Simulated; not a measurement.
# Relaxation around P on the S site in CdS

P on the S site in CdS, a crystal with space group F4̄3m: charge state −1, in a supercell of 54 atoms. The atoms were relaxed with r²SCAN.

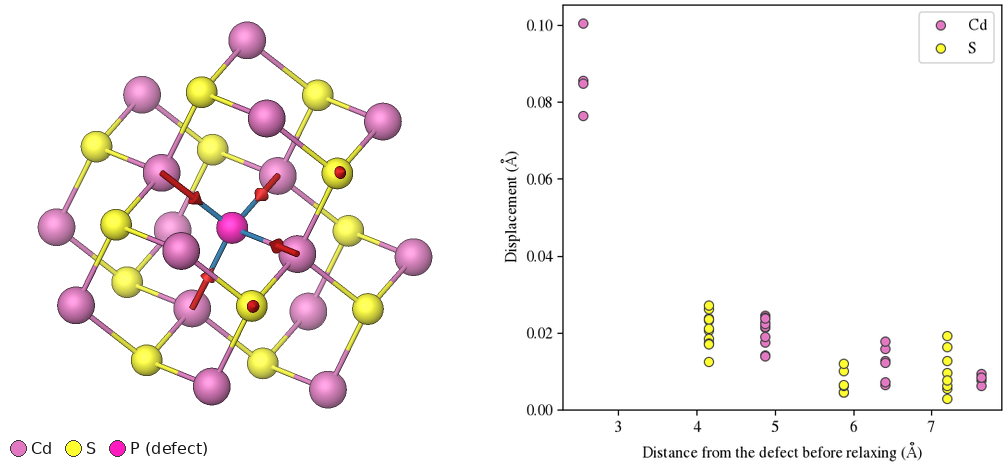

Left: the surroundings of the defect before relaxing, with arrows 15 times as long as the displacements. Right: how far each other atom moves.

The nearest neighbours of the P atom are four Cd. Their distance from it shrinks from 2.55 to 2.46 Å on average. The largest displacement of another atom is 0.10 Å; beyond 6.2 Å, half the shortest distance between a defect and its periodic image, no atom moves by more than 0.02 Å.

The run (relaxation of atoms, r2SCAN, Cd27PS26, 54 atoms, charge -1, k-mesh 1×1×1, cutoff 500 eV) took 3 min on 4 threads of Arm Neoverse V2, shared host.
